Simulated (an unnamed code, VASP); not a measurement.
# CdS (Hawleyite): VASP beside the unnamed code, part 2 of 2

One calculation is typed for both programs; each brings its own data sets and cutoff. How far apart do they land?

VASP 6.6.1 and the unnamed code.

So far. Step 2 (unnamed code: single point, LDA): The run ends at a pressure of -2.46 GPa. Step 3 (VASP: single point, LDA): The run ends at a pressure of -2.40 GPa.

## Step 6: VASP: band structure, LDA (continued)

Level of this step: LDA; plane waves and PAW (Cd, S) (VASP).

Numbers of over 12 decimals in the logs are rounded to 6 here.

From OUTCAR (step 6):

```text
  Total       -0.9268991     -0.6710642     -0.5862701      0.4394381     -0.3987287      0.1024786
  in kB      -29.9314059    -21.6699896    -18.9318222     14.1903249    -12.8757383      3.3092375
  external PRESSURE =     -23.5110726 kB  Pullay stress =       0.0000000 kB

 POSITION                                       TOTAL-FORCE (eV/Angst)
 -----------------------------------------------------------------------------------
      0.00000      0.00000      0.00000         0.147100     -0.024220     -0.155987
      1.47145      1.44728      1.44025        -0.147100      0.024220      0.155987
 -----------------------------------------------------------------------------------
    total drift:                                0.000094      0.000013     -0.000113

  FREE ENERGIE OF THE ION-ELECTRON SYSTEM (eV)
  ---------------------------------------------------
  free  energy   TOTEN  =        -7.3789493400 eV

  energy  without entropy=       -7.3789469551  energy(sigma->0) =       -7.37894815

[... 3 further parts left out ...]
[key lines of the parts left out:]
E-fermi :   1.6239
```

The run ends at a pressure of -2.35 GPa, with forces up to 0.22 eV/Å.

## Step 7: unnamed code: band structure, LDA

The same cell, functional (in two slightly different forms), mesh and smearing now go to the unnamed code, which takes its cutoff from its data sets.

The cell comes out of the VASP series on this material, whose earlier steps may have relaxed, scaled or displaced it; both programs get it as it stands.

Contents of input.yaml:

```yaml
crystal:
  lattice:
    - [-0.052987, 2.935592, 2.892454]
    - [2.983948, -0.005219, 2.844686]
    - [2.954852, 2.858728, 0.023877]
  atoms:
    - { symbol: Cd, position: [0.0, 0.0, 0.0] }
    - { symbol: S, position: [0.25, 0.25, 0.25] }
hamiltonian:
  xc: lda
  pseudopotentials: { kind: paw }
kpoints:
  mp_grid: { grid: [7, 7, 7] }
  band_path:
    path:
      - [0.0, 0.5, 0.0]
      - [0.0, 0.4, 0.0]
      - [0.0, 0.26667, 0.0]
      - [0.0, 0.13333, 0.0]
      - [0.0, 0.0, 0.0]
      - [0.1, 0.0, 0.0]
      - [0.2, 0.0, 0.0]
      - [0.33333, 0.0, 0.0]
      - [0.46667, 0.0, 0.0]
      - [0.43333, 0.43333, 0.0]
      - [0.3, 0.3, 0.0]
      - [0.16667, 0.16667, 0.0]
      - [0.06667, 0.06667, 0.0]
      - [-0.03333, -0.03333, -0.03333]
      - [-0.16667, -0.16667, -0.16667]
      - [-0.3, -0.3, -0.3]
      - [-0.43333, -0.43333, -0.43333]
      - [-0.46667, 0.0, -0.46667]
      - [-0.36667, 0.0, -0.36667]
      - [-0.23333, 0.0, -0.23333]
      - [-0.1, 0.0, -0.1]
      - [0.0, 0.0, 0.0]
      - [0.0, -0.13333, -0.13333]
      - [0.0, -0.26667, -0.26667]
      - [0.0, -0.36667, -0.36667]
      - [0.0, -0.5, -0.5]
      - [0.0, 0.0, -0.4]
      - [0.0, 0.0, -0.26667]
      - [0.0, 0.0, -0.13333]
      - [0.0, 0.0, 0.0]
    npoints: 1
scf:
  occupations: { method: fermi_dirac, width: 0.05 }
  n_extra_bands: 7
output:
  forces: true
  stress: true
  eigenvalues: true
  write_density: true
  write_potential: true
  elf: true
  volumetric_format: npy
```

On the command line:

```console
$ dft run input.yaml --threads 2 --pin off --max-ram 4608MiB --backend cpu --events-out ev --progress --plain --runs-dir out
```

Log:

```text
[...]
Crystal: 2 atoms, lattice volume = 49.615 Å³
Basis set: ecut = 420 eV, 959 PW (Γ)
Bands: 20, of which v1, the nominal top of the filled ones, is band 13 counted from 1 (12 counted from 0)
Symmetry: 1 space group operations
[...]
k-points: 172 of 343 (time reversal used)
[...]
k-point 0: bands = [... 9 lower, -0.6383, 6.5178, 6.6385, 6.7147, 7.4850, 12.7200, 13.0287, 13.2039, ... 3 higher]
  k-point 1: bands = [... 9 lower, -0.6435, 5.3645, 6.3856, 6.4837, 8.5151, 12.7606, 13.0172, 13.3037, ... 3 higher]
  k-point 2: bands = [... 9 lower, -0.6379, 3.6787, 6.0192, 6.1477, 9.2249, 12.8544, 13.3554, 13.6288, ... 3 higher]
  k-point 171: bands = [... 9 lower, -0.2504, 2.2900, 5.0955, 5.8949, 10.3105, 12.7189, 13.7936, 14.1642, ... 3 higher]
[key lines of the parts left out:]
SCF converged after 6 iterations
Free energy (F): -8988.613066 eV
Fermi energy:    7.110736 eV
P = ⅓ Tr σ = -2.3968 GPa (-23.968 kbar)
```

Wall time 16 s (2 threads of Arm Neoverse N1, shared host); peak memory 0.44 GiB.

## Step 8: Side by side

Both answers:

```
                     quantity  unnamed  VASP  difference
               pressure (GPa)   -2.40  -2.35       -0.05
gap over the path points (eV)   0.770  0.796      -0.026
```

Forces (eV/Å; atoms numbered as in POSCAR):

```
atom        unnamed x, y, z           VASP x, y, z
 Cd1  0.138, -0.022, -0.146  0.147, -0.024, -0.156
  S2   -0.138, 0.022, 0.146   -0.147, 0.024, 0.156
```

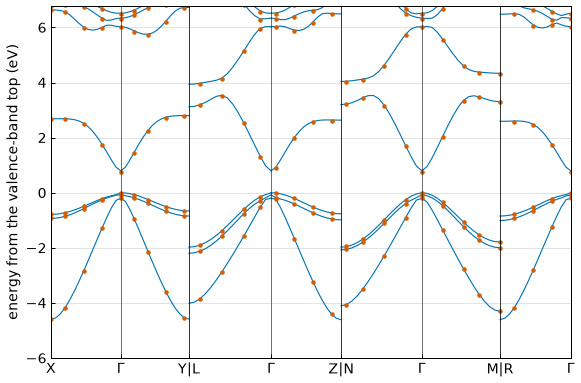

Bands from VASP (lines) and levels from the unnamed code (dots). Dots without a line are higher empty bands that the VASP plot leaves out.

Levels at points of the path, from each program's valence-band top (eV; 4 filled, then empty):

```
k (reciprocal lattice)                                 unnamed                                    VASP
     0.000 0.500 0.000  -6.98 -4.59 -0.93 -0.79 2.66 6.62 6.79  -6.99 -4.59 -0.93 -0.79 2.69 6.64 6.81
     0.000 0.400 0.000  -7.16 -4.18 -0.86 -0.72 2.67 6.55 6.83  -7.18 -4.18 -0.86 -0.73 2.69 6.57 6.85
     0.000 0.267 0.000  -7.36 -2.85 -0.58 -0.49 2.50 5.98 6.74  -7.37 -2.85 -0.58 -0.50 2.52 6.01 6.76
     0.000 0.133 0.000  -7.36 -1.27 -0.25 -0.21 1.73 5.98 6.31  -7.38 -1.27 -0.25 -0.21 1.75 6.00 6.33
     0.000 0.000 0.000   -7.35 -0.20 -0.08 0.00 0.77 6.00 6.31   -7.37 -0.20 -0.08 0.00 0.80 6.03 6.34
     0.100 0.000 0.000  -7.35 -0.97 -0.19 -0.07 1.46 5.85 6.44  -7.37 -0.96 -0.19 -0.07 1.48 5.87 6.46
     0.200 0.000 0.000  -7.36 -2.14 -0.38 -0.25 2.24 5.72 6.69  -7.37 -2.14 -0.38 -0.25 2.27 5.75 6.72
     0.333 0.000 0.000  -7.33 -3.62 -0.67 -0.51 2.72 6.21 6.83  -7.35 -3.62 -0.68 -0.51 2.74 6.24 6.85
     0.467 0.000 0.000  -7.04 -4.53 -0.84 -0.65 2.78 6.70 6.92  -7.05 -4.54 -0.84 -0.65 2.80 6.72 6.94
     0.433 0.433 0.000  -6.96 -3.85 -2.12 -1.90 3.20 3.96 8.78  -6.97 -3.85 -2.12 -1.90 3.19 3.97 8.81
```

The forces differ by 7.7 meV/Å r.m.s., which is 6.2 % of the r.m.s. force of 0.12 eV/Å (both taken over all components). Among the levels compared (up to four filled and three empty ones at each point), filled levels agree within 18 meV and empty ones within 44 meV. The unnamed code's pressure holds a Pulay correction of 0.02 GPa; VASP's holds none.

## Step 9: Outcome

```json
{
  "difference in gap on the k mesh (single point, LDA)": "-0.027 eV",
  "difference in gap over the path points (band structure, LDA)": "-0.026 eV",
  "r.m.s. force difference (band structure, LDA)": "7.7 meV/Å"
}
```

What this shows: The r.m.s. force difference is 7.7 meV/Å (band structure, LDA), within the 12 meV/Å picked in this series as the mark of a large difference. For single point, LDA: no further run halves the difference in gap on the k mesh; only the unnamed code's side was varied. The all-electron run, which needs no data set, lies 0.028 eV from VASP and 0.0015 eV from the unnamed code's PAW result, so it sides with the unnamed code. Differences of this kind measure data sets and numerical settings, not the functional's error against experiment.

[Lines on the potential files, build, host, timing and source positions are cut from VASP's logs without a mark.]

[Logs are printed without paths, hosts, clocks, repeated set-up lines and the standing remarks that a program may print on its own settings, such as how far it seeks lower states.]

[Hosts, paths, dates, database ids (printed as entryN), source tags and the programs' standing remarks are cut or masked in the printed files.]
